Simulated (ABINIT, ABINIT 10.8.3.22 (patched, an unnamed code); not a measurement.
# A GW chain in ABINIT: RbH (Fm-3m)

Wanted: ground state, empty states, screening and self-energy for RbH (Fm-3m).

Main program and level: ABINIT 10.8.3.22 (patched build); LDA and many-body steps on it, plane waves.

The database entry behind the starting cell differs from later determinations by our own check (0.1 to 0.3 % short, probably kX units), so it need not match the best structure at ambient conditions.

**1. The structure**

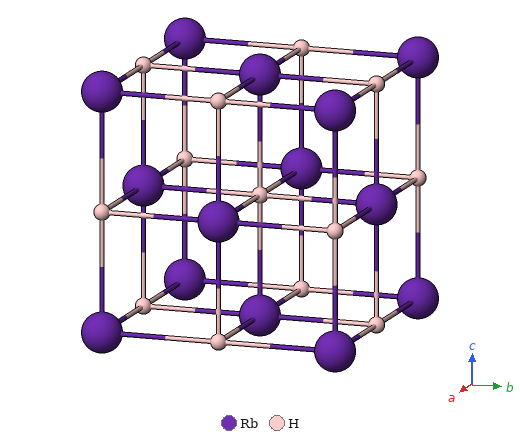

The cell as given, slightly off an axis (rubidium purple, hydrogen pink). This picture shows the conventional cell, with its axes. Some periodic images of atoms are drawn too.

The cell and positions come from the Crystallography Open Database and are kept as given unless a step says otherwise.

**2. Ground state**

This step: ABINIT 10.8.3.22 (patched build); DFT, LDA, plane waves, norm-conserving pseudopotentials.

The ground-state density comes first.

Contents of run.abi:

```
acell 3*1.0 Angstrom
rprim 
  -0.000000000000 3.018500000000 3.018500000000
  3.018500000000 -0.000000000000 3.018500000000
  3.018500000000 3.018500000000 0.000000000000
ntypat 2
znucl 37 1
natom 2
typat 1 2
xred 
  0.000000000000 0.000000000000 0.000000000000
  0.500000000000 0.500000000000 0.500000000000
pp_dirpath "pseudos"
pseudos "Rb.upf, H.upf"
ecut 31
ngkpt 6 6 6
nshiftk 1
shiftk 0 0 0
kptopt 1
chksymbreak 0
nband 10
occopt 1
tolvrs 1e-10
nstep 60
prtwf 0
optforces 0
optstress 0
indata_prefix "in"
outdata_prefix "out"
tmpdata_prefix "tmp"
```

Command:

```console
$ abinit run.abi > log
```

Numbers of over 12 decimals in the logs are rounded to 6 here.

The log of the run:

```text
.Version 10.8.3.22 of ABINIT. v10.8.2 released Aug 2026.

 Symmetries : space group Fm -3 m (#225); Bravais cF (face-center cubic)
================================================================================
 Values of the parameters that define the memory need of the present run
     intxc =       0    ionmov =       0      iscf =       7    lmnmax =       6
     lnmax =       6     mgfft =      45  mpssoang =       3    mqgrid =    3001
     natom =       2  nloc_mem =       1    nspden =       1   nspinor =       1
    nsppol =       1      nsym =      48    n1xccc =    2501    ntypat =       2
    occopt =       1   xclevel =       1
-    mband =          10        mffmem =           1         mkmem =          16
       mpw =        3076          nfft =       91125          nkpt =          16
================================================================================
  Rough estimation (10% accuracy) of disk space for files :
================================================================================

--------------------------------------------------------------------------------
------------- Echo of variables that govern the present computation ------------
--------------------------------------------------------------------------------
 -outvars: echo values of preprocessed input variables --------
            acell      1.8897261259E+00  1.8897261259E+00  1.8897261259E+00 Bohr

      chksymbreak           0
             ecut      3.10000000E+01 Hartree
-          fftalg         112

              ixc       -1012
              kpt      0.00000000E+00  0.00000000E+00  0.00000000E+00
                       1.66666667E-01  0.00000000E+00  0.00000000E+00
                       3.33333333E-01  0.00000000E+00  0.00000000E+00
                       5.00000000E-01  0.00000000E+00  0.00000000E+00
                       1.66666667E-01  1.66666667E-01  0.00000000E+00
                       3.33333333E-01  1.66666667E-01  0.00000000E+00
                       5.00000000E-01  1.66666667E-01  0.00000000E+00
                      -3.33333333E-01  1.66666667E-01  0.00000000E+00
                      -1.66666667E-01  1.66666667E-01  0.00000000E+00
   [... 5 further rows ...]
                      -3.33333333E-01  3.33333333E-01  1.66666667E-01
                      -3.33333333E-01  5.00000000E-01  1.66666667E-01
         kptrlatt        6    0    0      0    6    0      0    0    6
          kptrlen      4.84012186E+01
P           mkmem          16
            natom           2
            nband          10
            ngfft          45      45      45
             nkpt          16
            nstep          60
             nsym          48
           ntypat           2
              occ      2.000000  2.000000  2.000000  2.000000  2.000000  0.000000
                       0.000000  0.000000  0.000000  0.000000
        optforces           0
        optstress           0
            prtwf           0
            rprim     -0.0000000000E+00  3.0185000000E+00  3.0185000000E+00
[...]
spgroup         225

           tolvrs      1.00000000E-10

             xred      0.0000000000E+00  0.0000000000E+00  0.0000000000E+00
[...]
znucl       37.00000    1.00000

================================================================================

 chkinp: Checking input parameters for consistency.

================================================================================
== DATASET  1 ==================================================================
-   mpi_nproc: 1, omp_nthreads: -1 (-1 if OMP is not activated)

--- !DatasetInfo
iteration_state: {dtset: 1, }
dimensions: {natom: 2, nkpt: 16, mband: 10, nsppol: 1, nspinor: 1, nspden: 1, mpw: 3076, }
cutoff_energies: {ecut:  31.0, pawecutdg:  -1.0, }
electrons: {nelect:   1.00000000E+01, charge:   0.00000000E+00, occopt:   1.00000000E+00, tsmear:   1.00000000E-02, }

 Real(R)+Recip(G) space primitive vectors, cartesian coordinates (Bohr,Bohr^-1):
 R(1)=  0.0000000  5.7041383  5.7041383  G(1)= -0.0876557  0.0876557  0.0876557
 R(2)=  5.7041383  0.0000000  5.7041383  G(2)=  0.0876557 -0.0876557  0.0876557
 R(3)=  5.7041383  5.7041383  0.0000000  G(3)=  0.0876557  0.0876557 -0.0876557
 Unit cell volume ucvol=  3.7119331E+02 bohr^3
 Angles (23,13,12)=  6.00000000E+01  6.00000000E+01  6.00000000E+01 degrees

 getcut: wavevector=  0.0000  0.0000  0.0000  ngfft=  45  45  45
         ecut(hartree)=     31.000   => boxcut(ratio)=   2.17621

--- Pseudopotential description ------------------------------------------------
- Rb Generated using ONCVPSP code by D. R. Hamann
- 37.00000   9.00000  180309                  znucl, zion, pspdat
12 -1012 2 -1 2226                            pspcod,pspxc,lmax,lloc,mmax
     nproj     2     2     2
  pspatm : epsatm=   34.43095479
         --- l  ekb(1:nproj) -->
[...]
pspatm: atomic psp has been read  and splines computed

- H Generated using ONCVPSP code by D. R. Hamann
-  1.00000   1.00000  180309                  znucl, zion, pspdat
12 -1012 1 -1 1180                            pspcod,pspxc,lmax,lloc,mmax
     nproj     2     1     0
  pspatm : epsatm=    0.35439867
         --- l  ekb(1:nproj) -->
             0   -1.665338   -0.519510
             1   -0.275071
 pspatm: atomic psp has been read  and splines computed

   3.47853535E+02                                ecore*ucvol(ha*bohr**3)
--------------------------------------------------------------------------------

_setup2: Arith. and geom. avg. npw (full set) are    3060.986    3060.971

================================================================================

--- !BeginCycle
iteration_state: {dtset: 1, }
solver: {iscf: 7, nstep: 60, nline: 4, wfoptalg: 0, }
tolerances: {tolvrs: 1.00E-10, }

     iter   Etot(hartree)      deltaE(h)  residm     vres2
 ETOT  1  -27.669503584861    -2.767E+01 5.615E-02 1.836E+02
 ETOT  2  -27.695580894788    -2.608E-02 1.393E-03 1.113E+00
 ETOT  3  -27.695826677725    -2.458E-04 3.842E-04 3.076E-01
 ETOT  4  -27.695845128077    -1.845E-05 1.311E-04 5.161E-04
 ETOT  5  -27.695845149975    -2.190E-08 7.291E-05 8.949E-05
 ETOT  6  -27.695845156260    -6.285E-09 3.107E-05 1.949E-06
 ETOT  7  -27.695845156304    -4.331E-11 2.389E-05 2.950E-07
 ETOT  8  -27.695845156320    -1.672E-11 1.100E-05 2.323E-10
 ETOT  9  -27.695845156319     9.379E-13 8.053E-06 2.023E-12

 At SCF step    9       vres2   =  2.02E-12 < tolvrs=  1.00E-10 =>converged.

--- !ResultsGS
iteration_state: {dtset: 1, }
comment   : Summary of ground state results
lattice_vectors:
- [ -0.0000000,   5.7041383,   5.7041383, ]
- [  5.7041383,  -0.0000000,   5.7041383, ]
- [  5.7041383,   5.7041383,   0.0000000, ]
lattice_lengths: [   8.06687,    8.06687,    8.06687, ]
lattice_angles: [ 60.000,  60.000,  60.000, ] # degrees, (23, 13, 12)
lattice_volume:   3.7119331E+02
convergence: {deltae:  9.379E-13, res2:  2.023E-12, residm:  8.053E-06, diffor:  0.000E+00, }
etotal    :  -2.76958452E+01
entropy   :   0.00000000E+00
fermie    :  -2.02276083E-02
cartesian_stress_tensor: null
pressure_GPa: null
xred      :
- [  0.0000E+00,   0.0000E+00,   0.0000E+00, Rb]
- [  5.0000E-01,   5.0000E-01,   5.0000E-01,  H]
cartesian_forces: null
force_length_stats: {min: null, max: null, mean: null, }

 Integrated electronic density in atomic spheres:
 ------------------------------------------------
 Atom  Sphere_radius  Integrated_density
    1        2.00000          6.01092722
    2        2.00000          1.08745979
================================================================================

 ----iterations are completed or convergence reached----

 Mean square residual over all n,k,spin=   54.135E-09; max=  80.528E-07
 reduced coordinates (array xred) for    2 atoms
       0.000000000000      0.000000000000      0.000000000000
       0.500000000000      0.500000000000      0.500000000000
 rms dE/dt=  0.0000E+00; max dE/dt=  0.0000E+00; dE/dt below (all hartree)
    1       0.000000000000      0.000000000000      0.000000000000
    2       0.000000000000      0.000000000000      0.000000000000

 cartesian coordinates (angstrom) at end:
    1      0.000000     0.000000     0.000000
    2      3.018500     3.018500     3.018500
 length scales=  1.889726125908  1.889726125908  1.889726125908 bohr
              =  1.000000000000  1.000000000000  1.000000000000 angstroms
 prteigrs : about to open file out_EIG
 Fermi (or HOMO) energy (hartree) =  -0.02023   Average Vxc (hartree)=  -0.27963
 Eigenvalues (hartree) for nkpt=  16  k points:
 kpt#   1, nband= 10, wtk=  0.00463, kpt=  0.0000  0.0000  0.0000 (reduced coord)
  -0.98069   -0.38849   -0.38849   -0.38849   -0.09378    0.22017    0.22210    0.22210
   0.22210    0.29067
 prteigrs : prtvol=0 or 1, do not print more k-points.

--- !EnergyTerms
iteration_state     : {dtset: 1, }
comment             : Components of total free energy in Hartree
kinetic             :  7.76179790734993E+00
hartree             :  5.18620484812776E+00
xc                  : -7.34362867565799E+00
Ewald energy        : -1.73371445621375E+01
psp_core            :  9.37122321212421E-01
local_psp           : -1.56243138633675E+01
non_local_psp       : -1.27588313184648E+00
total_energy        : -2.76958451563194E+01
total_energy_eV     : -7.53642339957489E+02
band_energy         : -4.41867222934658E+00

== END DATASET(S) ==============================================================
================================================================================

 -outvars: echo values of variables after computation  --------
           etotal     -2.7695845156E+01
            nband          10
             nkpt          16
          spgroup         225
 [... the other variables as echoed above ...]

 Calculation completed.
```

Wall time 19 s (1 MPI rank of Intel Xeon Platinum 8259CL at 2.50GHz (Skylake/Cascade Lake), shared host); peak memory 0.08 GiB.

This step gave:

```yaml
total_energy: -753.6423 eV
gap: 2.536 eV
k_of_the_valence_top: 0.5, 0, 0
k_of_the_conduction_bottom: 0.5, 0, 0
least_direct_gap: 2.536 eV
```

The gap is direct, at (0.500, 0.000, 0.000).

**3. Bands along the symmetry lines**

Levels along a band path, at the cheap level, show where the edges lie and whether the meshes to come will hold them.

Contents of run.abi:

```
acell 3*1.0 Angstrom
rprim 
  -0.000000000000 3.018500000000 3.018500000000
  3.018500000000 -0.000000000000 3.018500000000
  3.018500000000 3.018500000000 0.000000000000
ntypat 2
znucl 37 1
natom 2
typat 1 2
xred 
  0.000000000000 0.000000000000 0.000000000000
  0.500000000000 0.500000000000 0.500000000000
pp_dirpath "pseudos"
pseudos "Rb.upf, H.upf"
ecut 31
iscf -2
irdden 1
kptopt 0
nkpt 50
kpt 
  0.00000000 0.00000000 0.00000000
  0.06250000 0.00000000 0.06250000
  0.12500000 0.00000000 0.12500000
  0.18750000 0.00000000 0.18750000
  0.25000000 0.00000000 0.25000000
  0.31250000 0.00000000 0.31250000
  0.37500000 0.00000000 0.37500000
  0.43750000 0.00000000 0.43750000
  0.50000000 0.00000000 0.50000000
  0.51562500 0.03125000 0.51562500
  0.53125000 0.06250000 0.53125000
  0.54687500 0.09375000 0.54687500
  0.56250000 0.12500000 0.56250000
  0.57812500 0.15625000 0.57812500
  0.59375000 0.18750000 0.59375000
  0.60937500 0.21875000 0.60937500
  0.62500000 0.25000000 0.62500000
  0.37500000 0.37500000 0.75000000
  0.32812500 0.32812500 0.65625000
  0.28125000 0.28125000 0.56250000
  0.23437500 0.23437500 0.46875000
  0.18750000 0.18750000 0.37500000
  0.14062500 0.14062500 0.28125000
  0.09375000 0.09375000 0.18750000
  0.04687500 0.04687500 0.09375000
  0.00000000 0.00000000 0.00000000
  0.06250000 0.06250000 0.06250000
  0.12500000 0.12500000 0.12500000
  0.18750000 0.18750000 0.18750000
  0.25000000 0.25000000 0.25000000
  0.31250000 0.31250000 0.31250000
  0.37500000 0.37500000 0.37500000
  0.43750000 0.43750000 0.43750000
  0.50000000 0.50000000 0.50000000
  0.50000000 0.46875000 0.53125000
  0.50000000 0.43750000 0.56250000
  0.50000000 0.40625000 0.59375000
  0.50000000 0.37500000 0.62500000
  0.50000000 0.34375000 0.65625000
  0.50000000 0.31250000 0.68750000
  0.50000000 0.28125000 0.71875000
  0.50000000 0.25000000 0.75000000
  0.50000000 0.21875000 0.71875000
  0.50000000 0.18750000 0.68750000
  0.50000000 0.15625000 0.65625000
  0.50000000 0.12500000 0.62500000
  0.50000000 0.09375000 0.59375000
  0.50000000 0.06250000 0.56250000
  0.50000000 0.03125000 0.53125000
  0.50000000 0.00000000 0.50000000
istwfk *1
nband 12
nbdbuf 2
tolwfr 1e-08
nstep 40
prtwf 0
prtvol 0
indata_prefix "in"
outdata_prefix "out"
tmpdata_prefix "tmp"
```

Command:

```console
$ abinit run.abi > log
```

The log of the run:

```text
.Version 10.8.3.22 of ABINIT. v10.8.2 released Aug 2026.

 Symmetries : space group Fm -3 m (#225); Bravais cF (face-center cubic)
[... echo of the input left out ...]
== DATASET  1 ==================================================================
-   mpi_nproc: 1, omp_nthreads: -1 (-1 if OMP is not activated)

--- !DatasetInfo
iteration_state: {dtset: 1, }
dimensions: {natom: 2, nkpt: 50, mband: 12, nsppol: 1, nspinor: 1, nspden: 1, mpw: 3119, }
cutoff_energies: {ecut:  31.0, pawecutdg:  -1.0, }
electrons: {nelect:   1.00000000E+01, charge:   0.00000000E+00, occopt:   1.00000000E+00, tsmear:   1.00000000E-02, }

 Real(R)+Recip(G) space primitive vectors, cartesian coordinates (Bohr,Bohr^-1):
 R(1)=  0.0000000  5.7041383  5.7041383  G(1)= -0.0876557  0.0876557  0.0876557
 R(2)=  5.7041383  0.0000000  5.7041383  G(2)=  0.0876557 -0.0876557  0.0876557
 R(3)=  5.7041383  5.7041383  0.0000000  G(3)=  0.0876557  0.0876557 -0.0876557
 Unit cell volume ucvol=  3.7119331E+02 bohr^3
 Angles (23,13,12)=  6.00000000E+01  6.00000000E+01  6.00000000E+01 degrees

 getcut: wavevector=  0.0000  0.0000  0.0000  ngfft=  45  45  45
         ecut(hartree)=     31.000   => boxcut(ratio)=   2.17621

--- Pseudopotential description ------------------------------------------------
- Rb Generated using ONCVPSP code by D. R. Hamann
- 37.00000   9.00000  180309                  znucl, zion, pspdat
12 -1012 2 -1 2226                            pspcod,pspxc,lmax,lloc,mmax
     nproj     2     2     2
  pspatm : epsatm=   34.43095479
         --- l  ekb(1:nproj) -->
             0    9.016699   -0.508289
             1    3.217695   -0.387021
             2    1.152608   -1.054299
 pspatm: atomic psp has been read  and splines computed

- H Generated using ONCVPSP code by D. R. Hamann
-  1.00000   1.00000  180309                  znucl, zion, pspdat
12 -1012 1 -1 1180                            pspcod,pspxc,lmax,lloc,mmax
     nproj     2     1     0
  pspatm : epsatm=    0.35439867
         --- l  ekb(1:nproj) -->
[...]
1   -0.275071
 pspatm: atomic psp has been read  and splines computed

--------------------------------------------------------------------------------

================================================================================
 prteigrs : about to open file out_EIG
 Non-SCF case, kpt    1 (  0.00000  0.00000  0.00000), residuals and eigenvalues=
  6.98E-09  1.85E-09  2.81E-09  6.75E-09  3.07E-09  3.07E-09  9.18E-10  4.59E-09
  4.73E-09  6.55E-09  7.11E-08  1.44E-06
 -9.8069E-01 -3.8849E-01 -3.8849E-01 -3.8849E-01 -9.3776E-02  2.2017E-01
  2.2210E-01  2.2210E-01  2.2210E-01  2.9067E-01  2.9067E-01  3.6560E-01
 Non-SCF case, kpt    2 (  0.06250  0.00000  0.06250), residuals and eigenvalues=
  3.34E-09  3.70E-09  1.19E-09  1.85E-09  6.72E-09  7.68E-09  1.16E-09  1.03E-09
  4.16E-09  5.55E-09  1.20E-08  4.05E-06
 -9.8062E-01 -3.8929E-01 -3.8873E-01 -3.8873E-01 -9.0880E-02  2.1406E-01
[...]
Non-SCF case, kpt    3 (  0.12500  0.00000  0.12500), residuals and eigenvalues=
  1.13E-09  3.39E-09  1.78E-09  4.11E-09  2.25E-09  7.87E-09  1.00E-09  3.75E-09
  9.34E-09  1.68E-09  1.79E-08  7.59E-05
[...]
Non-SCF case, kpt   49 (  0.50000  0.03125  0.53125), residuals and eigenvalues=
[...]
Non-SCF case, kpt   50 (  0.50000  0.00000  0.50000), residuals and eigenvalues=
[...]
-9.7879E-01 -4.0498E-01 -3.9468E-01 -3.9468E-01 -4.8369E-02  1.3536E-01
  1.6599E-01  2.9820E-01  2.9820E-01  3.0906E-01  3.4414E-01  3.6300E-01

--- !ResultsGS
iteration_state: {dtset: 1, }
comment   : Summary of ground state results
lattice_vectors:
- [ -0.0000000,   5.7041383,   5.7041383, ]
- [  5.7041383,  -0.0000000,   5.7041383, ]
- [  5.7041383,   5.7041383,   0.0000000, ]
lattice_lengths: [   8.06687,    8.06687,    8.06687, ]
lattice_angles: [ 60.000,  60.000,  60.000, ] # degrees, (23, 13, 12)
lattice_volume:   3.7119331E+02
convergence: {deltae:  0.000E+00, res2:  0.000E+00, residm:  9.927E-09, diffor:  0.000E+00, }
etotal    :  -2.76958452E+01
entropy   :   0.00000000E+00
fermie    :  -2.02276083E-02
cartesian_stress_tensor: null
pressure_GPa: null
xred      :
- [  0.0000E+00,   0.0000E+00,   0.0000E+00, Rb]
- [  5.0000E-01,   5.0000E-01,   5.0000E-01,  H]
cartesian_forces: null
force_length_stats: {min: null, max: null, mean: null, }

 Integrated electronic density in atomic spheres:
 ------------------------------------------------
 Atom  Sphere_radius  Integrated_density
[...]
================================================================================

 ----iterations are completed or convergence reached----

 Mean square residual over all n,k,spin=   43.950E-10; max=  99.266E-10
 reduced coordinates (array xred) for    2 atoms
       0.000000000000      0.000000000000      0.000000000000
       0.500000000000      0.500000000000      0.500000000000

 cartesian coordinates (angstrom) at end:
[...]
length scales=  1.889726125908  1.889726125908  1.889726125908 bohr
              =  1.000000000000  1.000000000000  1.000000000000 angstroms
 prteigrs : about to open file out_EIG
 Eigenvalues (hartree) for nkpt=  50  k points:
 kpt#   1, nband= 12, wtk=  1.00000, kpt=  0.0000  0.0000  0.0000 (reduced coord)
[...]
kpt#   2, nband= 12, wtk=  1.00000, kpt=  0.0625  0.0000  0.0625 (reduced coord)
[...]
kpt#   3, nband= 12, wtk=  1.00000, kpt=  0.1250  0.0000  0.1250 (reduced coord)
[...]
kpt#  49, nband= 12, wtk=  1.00000, kpt=  0.5000  0.0313  0.5313 (reduced coord)
  -0.97879   -0.40489   -0.39478   -0.39471   -0.04792    0.13559    0.16561    0.28333
   0.29900    0.31892    0.35127    0.36297
 kpt#  50, nband= 12, wtk=  1.00000, kpt=  0.5000  0.0000  0.5000 (reduced coord)
  -0.97879   -0.40498   -0.39468   -0.39468   -0.04837    0.13536    0.16599    0.29820
   0.29820    0.30906    0.34414    0.36300

== END DATASET(S) ==============================================================
================================================================================

 -outvars: echo values of variables after computation  --------
            nband          12
             nkpt          50
          spgroup         225
 [... the other variables as echoed above ...]

 Calculation completed.
```

It took 35 s on 1 MPI rank; peak memory 0.09 GiB.

This step gave:

- gap: 2.536 eV
- k of the valence top: 0.5, 0.5, 0.5
- k of the conduction bottom: 0.5, 0.5, 0.5
- least direct gap: 2.536 eV

The gap is 2.536 eV, as in the run before at this level.

Electronic bands along the path, in eV, zero at the top of the highest filled band; v1 is the highest filled band, c1 the lowest empty one:

```csv
point,v4,v3,v2,v1,c1,c2,c3,c4
Γ,-10.02,-10.02,-10.02,-2.00,6.54,6.59,6.59,6.59
X,-10.47,-10.19,-10.19,-0.77,4.23,5.07,8.66,8.66
U,-10.39,-10.31,-10.15,-0.45,4.08,4.83,7.29,7.49
jump to K,-10.39,-10.31,-10.15,-0.45,4.08,4.83,7.29,7.49
Γ,-10.02,-10.02,-10.02,-2.00,6.54,6.59,6.59,6.59
L,-10.54,-10.08,-10.08,0.00,2.54,6.02,6.02,7.68
W,-10.33,-10.33,-10.21,-0.41,4.60,4.60,5.89,9.75
X,-10.47,-10.19,-10.19,-0.77,4.23,5.07,8.66,8.66
```

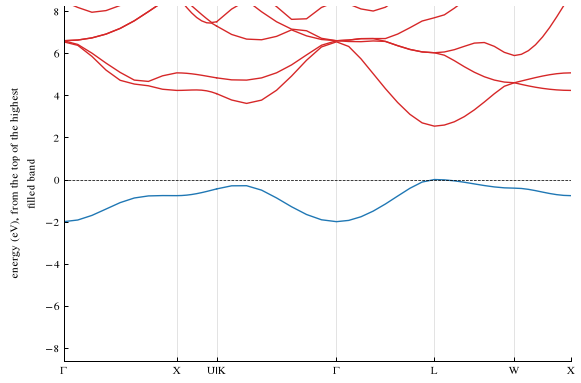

Electronic bands along the path; lines of filled and empty bands in two colours.

(Part 1 of 2 ends here.)

[Paths, hosts, dates, memory and timing lines, banners, echoed tables and standing remarks are left out of the program output.]

[Logs are printed without paths, hosts, clocks, repeated set-up lines and the standing remarks that a program may print on its own settings, such as how far it seeks lower states.]

[Runs of the session that timed out or met a known fault of the program may be left out.]

[Hosts, paths, dates, database ids (printed as entryN), source tags and the programs' standing remarks are cut or masked in the printed files.]

[G0W0 gaps are taken among the corrected bands and points alone; a level outside them can change the order at an edge.]

[Where the unnamed code stands beside ABINIT at settings called matched, ABINIT's density can come from a denser mesh and the files from another edition; pairs whose starting gaps differed by over 0.03 eV were left out, so agreement reads better than it is.]
